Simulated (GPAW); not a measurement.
# Core-hole calculation of the Cu K edge in CrCuO2 (R-3m), part 2 of 3

Aim: the dependence of the Cu K near-edge features of CrCuO2 (R-3m) on volume.

GPAW 26.7.0; X-ray absorption from dipole matrix elements to empty bands, plane-wave PAW LDA+U.

So far. Step 2 (The field without a hole): The mesh shows a gap of 2.08 eV, so the hole is first treated in a charged cell, without the excited electron.

## (4) Spectrum with FCH, Cu atom 1

The holes are 5.9 Å apart. In GPAW the data set carries the hole's charge, so charge=0 means a charged cell and charge=-1 a neutral one. The excited electron is left out and a uniform background balances the charge. After the field has converged, empty bands are computed with the density fixed and the dipole matrix elements are summed.

The absorber has 2 O at 1.85 Å (linear, site symmetry -3m).

The input, xas.py:

```python
import numpy as np
from ase import Atoms
from ase.parallel import parprint, paropen
from gpaw import GPAW, PW, FermiDirac, Mixer, MixerDif, setup_paths
from gpaw.test import gen
setup_paths.insert(0, '.')
gen('Cu', name='fch1s', xcname='LDA', corehole=(1, 0, 1), write_xml=True)
from gpaw.mpi import world
world.barrier()

atoms = Atoms('Cu4Cr4O8',
    cell=[[-2.9734, 5.15007987, 0],
     [-2.9734, -5.15007987, 0],
     [0, 3.43338658, 5.7]],
    scaled_positions=[[0, 0, 0],
     [0, 0.5, 0],
     [0.5, 0.5, 0],
     [0.5, 0, 0],
     [0.5, 0.5, 0.5],
     [0.5, 0, 0.5],
     [0, 0, 0.5],
     [0, 0.5, 0.5],
     [0.10792, 0.89208, 0.67624],
     [0.10792, 0.39208, 0.67624],
     [0.60792, 0.39208, 0.67624],
     [0.60792, 0.89208, 0.67624],
     [0.89208, 0.10792, 0.32376],
     [0.89208, 0.60792, 0.32376],
     [0.39208, 0.60792, 0.32376],
     [0.39208, 0.10792, 0.32376]],
    magmoms=[1.0, 1.0, 1.0, 1.0, -3.0, -3.0, -3.0, -3.0, 0.0, 0.0, 0.0, 0.0, 0.0, 0.0, 0.0, 0.0],
    pbc=True)
atoms.calc = calc = GPAW(legacy_gpaw=True, mode=PW(500), xc='LDA', setups={'Cr': ':d,3.7', 'Cu': ':d,5', 0: 'fch1s:d,5'},
    kpts={'size': (3, 3, 3), 'gamma': True}, occupations=FermiDirac(0.02),
    charge=0, mixer=MixerDif(0.05, 8, 50), maxiter=150,
    convergence={'density': 0.0001}, txt='scf.txt')
energy = atoms.get_potential_energy() + calc.get_reference_energy()
ef = calc.get_fermi_level()
out = dict(energy=energy, fermi=ef, forces=atoms.get_forces().tolist(), magmoms=atoms.get_magnetic_moments().tolist())
parprint(f'all-electron energy {energy:.4f} eV, Fermi level {ef:.4f} eV')
ev = np.array([[calc.get_eigenvalues(k, s) for k in range(len(calc.get_ibz_k_points()))] for s in range(calc.get_number_of_spins())])
out['homo'], out['lumo'], out['counts'] = ev[ev < ef].max(), ev[ev > ef].min(), sorted(set((ev < ef).sum((0, 2)).tolist()))
out['filled'] = (ev[:, 0] < ef).sum(1).tolist()

from ase.units import Ha
from gpaw.xas import dipole_matrix_elements
nb = int(calc.get_number_of_electrons() / 2) + 127
top, nb = nb, nb + 8 + nb // 12
nscf = calc.fixed_density(kpts={'size': (3, 3, 3), 'gamma': True}, nbands=nb,
    convergence={'bands': top, 'eigenstates': 1e-5}, maxiter=60, txt='nscf.txt')
cell = atoms.cell.array
ops = [cell.T @ U.T @ np.linalg.inv(cell.T) for U in nscf.wfs.kd.symmetry.op_scc]
filled = [52, 64]  # bands filled in the ground state, by spin
E = np.arange(-6, 34, 0.1)
fwhm = np.interp(E, [4, 25], [1.55, 3.5])
Y, X, zero, highest = 0, 0, 1e9, 1e9
for spin in range(nscf.get_number_of_spins()):
    wfs = nscf.wfs
    A = dipole_matrix_elements(wfs.setups[0])
    eps = np.zeros((wfs.kd.nibzkpts, nb))
    d = np.zeros((3, A.shape[1], wfs.kd.nibzkpts, nb), complex)
    for kpt in wfs.kpt_u:
        if kpt.s == spin and 0 in kpt.P_ani:
            eps[kpt.k] = kpt.eps_n * Ha
            d[:, :, kpt.k] = (kpt.weight * wfs.nspins / 2) ** 0.5 * np.inner(A, kpt.P_ani[0])
    world.sum(eps)
    world.sum(d)
    T = np.einsum('amkn,bmkn->abkn', d, d.conj()).real
    T = sum(np.einsum('ai,ijkn,bj->abkn', R, T, R) for R in ops) / len(ops)
    empty = np.ones_like(eps, bool) & (np.arange(nb) >= filled[spin])
    zero, highest = min(zero, eps[empty].min()), min(highest, eps[:, top - 1].min())
    lines = [(eps, T, empty)] if spin == 0 else lines + [(eps, T, empty)]
for eps, T, empty in lines:
    f = np.einsum('aakn->akn', T).reshape(3, -1)
    x = eps.ravel() - zero
    w = np.interp(x, E, fwhm) / 2.35482
    g = np.exp(-0.5 * ((E[:, None] - x) / w) ** 2) / (w * (2 * np.pi) ** 0.5)
    Y = Y + (f * empty.ravel()) @ g.T
    X = X + (f * ~empty.ravel()) @ g.T
out.update(E=E.round(2).tolist(), xas=Y.tolist(), xes=X.tolist(), zero=zero, valid=highest - zero, nk=len(eps), nb=nb)
for i in range(0, len(E), 10):
    parprint(f'{E[i]:7.2f}', *(f'{v:10.3e}' for v in Y[:, i]))
import json
with paropen('out.json', 'w') as f:
    json.dump(out, f)
```

Command:

```bash
$ OMP_NUM_THREADS=1 mpirun -n 2 gpaw python xas.py
```

Numbers of over 12 decimals in the logs are rounded to 6 here.

What it wrote:

```text
Input parameters:
  convergence: {density: 0.0001}
  kpts: {gamma: True,
         size: (3, 3, 3)}
  maxiter: 150
  mixer: {backend: pulay,
          beta: 0.05,
          method: difference,
          nmaxold: 8,
          weight: 50}
  mode: {ecut: 500.0,
         name: pw}
  occupations: {fixmagmom: False,
                name: fermi-dirac,
                width: 0.02}
  setups: {0: fch1s:d,5,
           Cr: :d,3.7,
           Cu: :d,5}

Initialize ...

[... PAW data sets ...]

Reference energy: -301135.489438  # eV

Spin-polarized calculation.
Initial magnetic moment: -8.000000

[... convergence settings ...]
Symmetries present (total): 4
  [... symmetry matrices ...]

27 k-points: 3 x 3 x 3 Monkhorst-Pack grid
10 k-points in the irreducible part of the Brillouin zone
       k-points in crystal coordinates                weights
   0:     0.00000000    0.00000000    0.00000000          1/27
   1:     0.00000000    0.00000000    0.33333333          2/27
   2:     0.33333333   -0.33333333   -0.33333333          2/27
   3:     0.33333333   -0.33333333    0.00000000          2/27
   4:     0.33333333   -0.33333333    0.33333333          2/27
   5:     0.33333333    0.00000000   -0.33333333          4/27
   6:     0.33333333    0.00000000    0.00000000          4/27
   7:     0.33333333    0.00000000    0.33333333          4/27
   8:     0.33333333    0.33333333    0.00000000          2/27
   9:     0.33333333    0.33333333    0.33333333          4/27

Wave functions: Plane wave expansion
  Cutoff energy: 500.000 eV
  Number of coefficients (min, max): 4404, 4444
  Pulay-stress correction: 0.000000 eV/Ang^3 (de/decut=0.000000)
  Using FFTW library
  Wavefunction extrapolation:
    Improved wavefunction reuse through dual PAW basis

Occupation numbers: Fermi-Dirac:
  width: 0.0200  # eV

Eigensolver
   Davidson(niter=2)

Densities:
  Coarse grid: 32*32*35 grid
  Fine grid: 64*64*70 grid
  Total Charge: 1.000000

Density mixing:
  Method: difference
  Backend: pulay
  Linear mixing parameter: 0.05
  old densities: 8
  Width of damping distribution: 1.1
  Damping of long wavelength oscillations: 50

[... Hamiltonian set-up ...]
Number of atoms: 16
Number of atomic orbitals: 104
Number of bands in calculation: 79
Number of valence electrons: 116
Bands to converge: occupied

... initialized

Initializing position-dependent things.

Density initialized from atomic densities
Creating initial wave functions:
  79 bands from LCAO basis set

              O
         O     O O Cr
             Cr      Cr
          OO      O
            O   Cr
                  Cu

            Cu      Cu
               Cu

Atomic positions and initial magnetic moments

Positions:
   0 Cu     0.000000    0.000000    0.000000    ( 0.0000,  0.0000,  1.0000)
   1 Cu    -1.486700   -2.575040    0.000000    ( 0.0000,  0.0000,  1.0000)
   2 Cu    -2.973400    0.000000    0.000000    ( 0.0000,  0.0000,  1.0000)
   3 Cu    -1.486700    2.575040    0.000000    ( 0.0000,  0.0000,  1.0000)
   4 Cr    -2.973400    1.716693    2.850000    ( 0.0000,  0.0000, -3.0000)
   5 Cr    -1.486700    4.291733    2.850000    ( 0.0000,  0.0000, -3.0000)
   6 Cr     0.000000    1.716693    2.850000    ( 0.0000,  0.0000, -3.0000)
[...]
13 O     -4.460100    2.575040    1.845432    ( 0.0000,  0.0000,  0.0000)
  14 O     -2.973400   -0.000000    1.845432    ( 0.0000,  0.0000,  0.0000)
  15 O     -1.486700    2.575040    1.845432    ( 0.0000,  0.0000,  0.0000)

Unit cell:
           periodic     x           y           z      points  spacing
  1. axis:    yes   -2.973400    5.150080    0.000000    32     0.1541
  2. axis:    yes   -2.973400   -5.150080    0.000000    32     0.1541
  3. axis:    yes    0.000000    3.433387    5.700000    35     0.1629

  Lengths:   5.946800   5.946800   6.654182
  Angles:  116.541556  63.458444 120.000000

[...]
0 Cu ( 0.000000,  0.000000, -0.024526)
   1 Cu ( 0.000000,  0.000000, -0.009199)
   2 Cu ( 0.000000,  0.000000, -0.009227)
   3 Cu ( 0.000000,  0.000000, -0.009199)
   4 Cr ( 0.000000,  0.000000, -2.863829)
   5 Cr ( 0.000000,  0.000000, -2.862070)
   6 Cr ( 0.000000,  0.000000, -2.862005)
   7 Cr ( 0.000000,  0.000000, -2.862070)
   8 O  ( 0.000000,  0.000000,  0.026574)
   9 O  ( 0.000000,  0.000000,  0.026478)
  10 O  ( 0.000000,  0.000000,  0.026472)
  11 O  ( 0.000000,  0.000000,  0.026478)
  12 O  ( 0.000000,  0.000000,  0.026574)
  13 O  ( 0.000000,  0.000000,  0.026478)
  14 O  ( 0.000000,  0.000000,  0.026472)
  15 O  ( 0.000000,  0.000000,  0.026478)

Energy contributions relative to reference atoms: (reference = -301135.489438)

Kinetic:        +36.704330
Potential:      -74.683300
External:        +0.000000
XC:            -128.343386
Entropy (-ST):   -0.000000
Local:           +0.638643
SIC:             +0.000000
--------------------------
Free energy:   -165.683713
Extrapolated:  -165.683713

Spin contamination: 0.356465 electrons
Showing only first 2 kpts
                      Up                     Down
 Kpt  Band  Eigenvalues  Occupancy  Eigenvalues  Occupancy
  0    56      9.20775    0.00000      3.69598    1.00000
  0    57      9.20819    0.00000      3.89272    1.00000
  0    58      9.60270    0.00000      3.89277    1.00000
  0    59      9.69252    0.00000      4.03252    1.00000

  1    56      9.59688    0.00000      3.98126    1.00000
  1    57      9.59698    0.00000      3.98196    1.00000
  1    58      9.71080    0.00000      4.06593    1.00000
  1    59      9.71105    0.00000      4.16183    1.00000

Fermi level: 6.22551

Gap: 1.881 eV
Transition (v -> c):
  (s=1, k=0, n=63, [0.00, 0.00, 0.00]) -> (s=1, k=6, n=64, [0.33, 0.00, 0.00])
Direct/indirect transitions are different
Direct gap: 1.939 eV
Transition at: (s=1, k=6, n=63, [0.33, 0.00, 0.00])

Forces in eV/Ang:
  0 Cu    0.00000    0.00000    0.00000
  1 Cu    0.00000    0.00000    0.00000
  2 Cu    0.00000    0.00000    0.00000
  3 Cu    0.00000    0.00000    0.00000
  4 Cr    0.00000    0.00000    0.00000
  5 Cr   -0.00000   -0.00000    0.00000
  6 Cr    0.00000    0.00000    0.00000
[...]
13 O    -0.04110    0.02840   -0.43379
 14 O     0.00000   -0.04319   -0.43394
 15 O     0.04110    0.02840   -0.43379
Scalar-relativistic atomic LDA calculation for Cu (Copper, Z=29)
Core hole in 1s state (1s occupation: 1.0)
600 radial gridpoints.
|------------------------------------------------|
|------------------------------------------------|
[... the atom generator's iteration count ...]

Energy contributions:
-------------------------
Kinetic:    +1336.692400
XC:           -57.131451
Potential:  -2600.779951
-------------------------
Total:      -1321.219003

state      eigenvalue         ekin         rmax
-----------------------------------------------
1s^1.0 :  -337.058981   426.036309        0.034
2s^2.0 :   -41.859242    83.018235        0.193
2p^6.0 :   -37.118937    82.366106        0.153
3s^2.0 :    -4.941495    18.413630        0.596
3p^6.0 :    -3.402187    16.582998        0.594
3d^10.0:    -0.747943    11.230631        0.562
4s^1.0 :    -0.517664     1.791433        2.006
4p^0.0 :    -0.294182     1.077284        2.520
-----------------------------------------------
(units: Bohr and Hartree)

Generating PAW setup
Kinetic energy of the core from tauc = 1233.538363
Cutoffs:
rc(s)=2.200
rc(p)=2.200
rc(d)=2.000
rc(vbar)=1.800
rc(comp)=2.000
rc(nct)=2.200

Kinetic energy of the core states: 1222.594660
Charge: 1.0
Core electrons: 17.0
Valence electrons: 11.0
Pseudo-core charge: 0.267927
Shape function alpha=2.500
Pseudo-electron charge 3.306954
state    eigenvalue         norm
--------------------------------
4s(1) :    -0.517664     1.110086
*s    :     0.482336
4p(0) :    -0.294182     1.012069
*p    :     0.705818
3d(10):    -0.747943     0.192894
*d    :     0.252057
--------------------------------

Diagonalizing with gridspacing h=0.050

state   all-electron     PAW
-------------------------------
4s:      -0.517664    -0.517809
4p:      -0.294182    -0.294289
3d:      -0.747943    -0.748405
*f:                   -0.018700
-------------------------------
all-electron energy -301301.1732 eV, Fermi level 6.2255 eV
  -6.00  7.710e-27  7.650e-27  1.637e-28
  -5.00  2.680e-21  2.659e-21  6.446e-23
  -4.00  9.614e-17  9.536e-17  2.716e-18
  -3.00  3.647e-13  3.618e-13  1.231e-14
  -2.00  1.568e-10  1.557e-10  6.040e-12
  -1.00  9.922e-09  9.880e-09  3.373e-10
  -0.00  1.529e-07  1.527e-07  3.466e-09
[...]
31.00  3.006e-07  3.006e-07  3.265e-07
  32.00  3.807e-07  3.808e-07  3.604e-07
  33.00  4.880e-07  4.880e-07  3.829e-07
[key lines of the parts left out:]
Converged after 36 iterations.
Dipole moment: (0.000000, 0.000000, 0.000000) |e|*Ang
```

Wall time 7.7 min (2 MPI ranks of Arm Neoverse V1, shared host); peak memory 0.85 GiB.

The Cu K spectrum, Cu atom 1, full core hole (charged cell) (energy from the lowest empty level; intensity scaled to a mean of 1 over the first 20 eV; polarised curves are means over the symmetry-equivalent atoms):

| E (eV) | isotropic | ε ⊥ c | ε ∥ c |
| --- | --- | --- | --- |
| -2.0 | 0.00 | 0.00 | 0.00 |
| -0.5 | 0.08 | 0.12 | 0.00 |
| 1.0 | 0.97 | 1.43 | 0.05 |
| 2.5 | 0.64 | 0.92 | 0.09 |
| 4.0 | 0.46 | 0.64 | 0.10 |
| 5.5 | 0.54 | 0.73 | 0.17 |
| 7.0 | 0.37 | 0.38 | 0.34 |
| 8.5 | 1.14 | 1.51 | 0.42 |
| 10.0 | 0.94 | 1.22 | 0.37 |
| 11.5 | 1.48 | 1.88 | 0.67 |
| 13.0 | 1.24 | 1.28 | 1.17 |
| 14.5 | 1.06 | 0.93 | 1.31 |
| 16.0 | 1.46 | 0.84 | 2.68 |
| 17.5 | 1.64 | 0.78 | 3.36 |
| 19.0 | 1.23 | 0.85 | 1.99 |
| 20.5 | 0.83 | 0.77 | 0.94 |
| 22.0 | 0.58 | 0.55 | 0.63 |
| 23.5 | 0.61 | 0.56 | 0.70 |
| 25.0 | 0.70 | 0.60 | 0.91 |
| 26.5 | 0.70 | 0.59 | 0.91 |
| 28.0 | 0.62 | 0.56 | 0.75 |
| 29.5 | 0.64 | 0.61 | 0.71 |
| 31.0 | 0.81 | 0.79 | 0.85 |

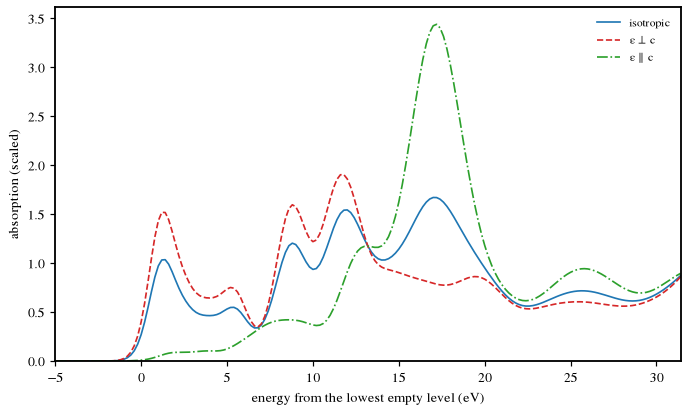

The Cu K edge, Cu atom 1, full core hole (charged cell): main maxima at 8.8, 12.0 and 17.0 eV.

Main maxima below 30 eV (height): 1.4 eV (1.04), 5.4 eV (0.55), 8.8 eV (1.20), 12.0 eV (1.54), 17.0 eV (1.67) and 25.6 eV (0.72). A K edge sees empty p states on the absorber.

The hole costs E(hole) − E(ground) = 8954.48 eV, and the lowest empty level of the hole cell on the spectrum's mesh lies at 7.32 eV, which puts the zero at 8961.80 eV. The tabulated edge of the element is 8979 eV. The functional and the charged cell's background leave an error in such absolute values: in the free atom LDA prices this hole 18.3 eV below PBE (computed apart), and PBE is itself good to a few eV.

## (5) Reference energy of the supercell

The cell changes for the next run, so it gets a reference energy of its own.

The cell differs from the one that the last finished run ended in (a 5.947 → 5.825 Å, b 5.947 → 5.825 Å, c 6.654 → 6.518 Å).

The input, scf.py:

```python
import numpy as np
from ase import Atoms
from ase.parallel import parprint, paropen
from gpaw import GPAW, PW, FermiDirac, Mixer, MixerDif, setup_paths
from gpaw.test import gen
setup_paths.insert(0, '.')
gen('Cu', name='nch1s', xcname='LDA', corehole=(1, 0, 0), write_xml=True)
from gpaw.mpi import world
world.barrier()

atoms = Atoms('Cu4Cr4O8',
    cell=[[-2.91270134, 5.0449467, 0],
     [-2.91270134, -5.0449467, 0],
     [0, 3.3632978, 5.58364082]],
    scaled_positions=[[0, 0, 0],
     [0, 0.5, 0],
     [0.5, 0.5, 0],
     [0.5, 0, 0],
     [0.5, 0.5, 0.5],
     [0.5, 0, 0.5],
     [0, 0, 0.5],
     [0, 0.5, 0.5],
     [0.10792, 0.89208, 0.67624],
     [0.10792, 0.39208, 0.67624],
     [0.60792, 0.39208, 0.67624],
     [0.60792, 0.89208, 0.67624],
     [0.89208, 0.10792, 0.32376],
     [0.89208, 0.60792, 0.32376],
     [0.39208, 0.60792, 0.32376],
     [0.39208, 0.10792, 0.32376]],
    magmoms=[1.0, 1.0, 1.0, 1.0, -3.0, -3.0, -3.0, -3.0, 0.0, 0.0, 0.0, 0.0, 0.0, 0.0, 0.0, 0.0],
    pbc=True)
atoms.calc = calc = GPAW(legacy_gpaw=True, mode=PW(500), xc='LDA', setups={'Cr': ':d,3.7', 'Cu': ':d,5', 0: 'nch1s:d,5'},
    kpts={'size': (3, 3, 3), 'gamma': True}, occupations=FermiDirac(0.02),
    charge=0, mixer=MixerDif(0.05, 8, 50), maxiter=150,
    convergence={'density': 0.0001}, txt='scf.txt')
energy = atoms.get_potential_energy() + calc.get_reference_energy()
ef = calc.get_fermi_level()
out = dict(energy=energy, fermi=ef, forces=atoms.get_forces().tolist(), magmoms=atoms.get_magnetic_moments().tolist())
parprint(f'all-electron energy {energy:.4f} eV, Fermi level {ef:.4f} eV')
ev = np.array([[calc.get_eigenvalues(k, s) for k in range(len(calc.get_ibz_k_points()))] for s in range(calc.get_number_of_spins())])
out['homo'], out['lumo'], out['counts'] = ev[ev < ef].max(), ev[ev > ef].min(), sorted(set((ev < ef).sum((0, 2)).tolist()))
out['filled'] = (ev[:, 0] < ef).sum(1).tolist()
import json
with paropen('out.json', 'w') as f:
    json.dump(out, f)
```

Command:

```bash
$ OMP_NUM_THREADS=1 mpirun -n 2 gpaw python scf.py
```

What it wrote:

```text
Input parameters:
  convergence: {density: 0.0001}
  kpts: {gamma: True,
         size: (3, 3, 3)}
  maxiter: 150
  mixer: {backend: pulay,
          beta: 0.05,
          method: difference,
          nmaxold: 8,
          weight: 50}
  mode: {ecut: 500.0,
         name: pw}
  occupations: {fixmagmom: False,
                name: fermi-dirac,
                width: 0.02}
  setups: {0: nch1s:d,5,
           Cr: :d,3.7,
[...]
*s    :     0.821514
4p(0) :    -0.028757     1.001617
*p    :     0.971243
3d(10):    -0.195673     0.277238
*d    :     0.804327
--------------------------------

Diagonalizing with gridspacing h=0.050

state   all-electron     PAW
-------------------------------
4s:      -0.178486    -0.178572
4p:      -0.028757    -0.028678
3d:      -0.195673    -0.196155
*f:                    0.071609
-------------------------------
all-electron energy -310255.4649 eV, Fermi level 6.8721 eV
[key lines of the parts left out:]
Converged after 38 iterations.
Dipole moment: (0.000000, -0.000000, 0.000000) |e|*Ang
Free energy:   -121.078717
Fermi level: 6.87212
```

It took 4.1 min on 2 MPI ranks; peak memory 0.55 GiB.

Reference energy: -310255.465 eV with the cores included.

## (6) Spectrum with FCH, Cu atom 1

Shorter bonds are expected to push antibonding states and scattering resonances up, and longer ones down; the cell is scaled to test that.

Changed against the first core-hole run: volume scale from 1 to 0.94.

Changes to xas.py since step 4:

```diff
@@ -11,5 +11,5 @@
 atoms = Atoms('Cu4Cr4O8',
-    cell=[[-2.9734, 5.15007987, 0],
-     [-2.9734, -5.15007987, 0],
-     [0, 3.43338658, 5.7]],
+    cell=[[-2.91270134, 5.0449467, 0],
+     [-2.91270134, -5.0449467, 0],
+     [0, 3.3632978, 5.58364082]],
     scaled_positions=[[0, 0, 0],
@@ -46,3 +46,3 @@
 from gpaw.xas import dipole_matrix_elements
-nb = int(calc.get_number_of_electrons() / 2) + 127
+nb = int(calc.get_number_of_electrons() / 2) + 121
 top, nb = nb, nb + 8 + nb // 12
```

Command:

```bash
$ OMP_NUM_THREADS=1 mpirun -n 2 gpaw python xas.py
```

What it wrote:

```text
Input parameters:
  convergence: {density: 0.0001}
  kpts: {gamma: True,
         size: (3, 3, 3)}
  maxiter: 150
  mixer: {backend: pulay,
          beta: 0.05,
          method: difference,
          nmaxold: 8,
          weight: 50}
  mode: {ecut: 500.0,
         name: pw}
  occupations: {fixmagmom: False,
                name: fermi-dirac,
                width: 0.02}
  setups: {0: fch1s:d,5,
           Cr: :d,3.7,
[...]
4s:      -0.517664    -0.517809
4p:      -0.294182    -0.294289
3d:      -0.747943    -0.748405
*f:                   -0.018700
-------------------------------
all-electron energy -301301.6595 eV, Fermi level 7.1199 eV
  -6.00  1.071e-26  1.065e-26  2.258e-28
  -5.00  3.840e-21  3.816e-21  9.220e-23
  -4.00  1.422e-16  1.413e-16  3.886e-18
  -3.00  5.561e-13  5.528e-13  1.692e-14
[...]
32.00  2.883e-07  2.883e-07  3.245e-07
  33.00  3.624e-07  3.625e-07  3.648e-07
[key lines of the parts left out:]
Converged after 38 iterations.
Dipole moment: (0.000000, -0.000000, 0.000000) |e|*Ang
Free energy:   -166.170090
Fermi level: 7.11987
```

It took 7.6 min on 2 MPI ranks; peak memory 0.84 GiB; 15 min of CPU time.

| E (eV) | first run | this run |
| --- | --- | --- |
| -2.0 | 0.00 | 0.00 |
| -1.0 | 0.02 | 0.03 |
| 0.0 | 0.27 | 0.37 |
| 1.0 | 0.97 | 1.08 |
| 2.0 | 0.83 | 0.77 |
| 3.0 | 0.52 | 0.53 |
| 4.0 | 0.46 | 0.44 |
| 5.0 | 0.53 | 0.49 |
| 6.0 | 0.45 | 0.48 |
| 7.0 | 0.37 | 0.32 |
| 8.0 | 0.88 | 0.70 |
| 9.0 | 1.19 | 1.17 |
| 10.0 | 0.94 | 0.97 |
| 11.0 | 1.26 | 1.13 |
| 12.0 | 1.54 | 1.53 |
| 13.0 | 1.24 | 1.35 |
| 14.0 | 1.03 | 1.04 |
| 15.0 | 1.14 | 1.03 |
| 16.0 | 1.46 | 1.26 |
| 17.0 | 1.67 | 1.62 |
| 18.0 | 1.53 | 1.72 |
| 19.0 | 1.23 | 1.49 |
| 20.0 | 0.95 | 1.17 |
| 21.0 | 0.71 | 0.90 |
| 22.0 | 0.58 | 0.69 |
| 23.0 | 0.57 | 0.59 |
| 24.0 | 0.64 | 0.61 |
| 25.0 | 0.70 | 0.68 |
| 26.0 | 0.71 | 0.72 |
| 27.0 | 0.67 | 0.71 |
| 28.0 | 0.62 | 0.66 |
| 29.0 | 0.62 | 0.60 |
| 30.0 | 0.68 | 0.59 |

Against the first run the r.m.s. difference is 11 %. The highest intensity below 24 eV goes from 17.0 eV (1.67) to 17.8 eV (1.74).

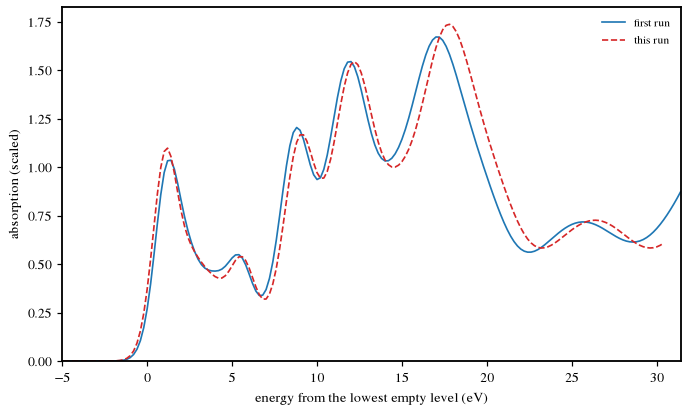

The effect of the change (volume scale from 1 to 0.94).

The photon energy of the zero moves by +0.26 eV.

(Continued in part 3 of 3.)

[Banner, clock and machine lines of the logs are left out without a mark of their own.]

[Logs are printed without paths, hosts, clocks, repeated set-up lines and the standing remarks that a program may print on its own settings, such as how far it seeks lower states.]

[Hosts, paths, dates, database ids (printed as entryN), source tags and the programs' standing remarks are cut or masked in the printed files.]

[Lists of maxima count a maximum above −3 eV only where it reaches 4 % of the highest in the window and stands out from its surroundings by 2 % of it (1.5 % where it reaches 55 %); shoulders and weaker maxima are passed over, and of the rest the first, up to two pre-edge ones and the few strongest are named.]
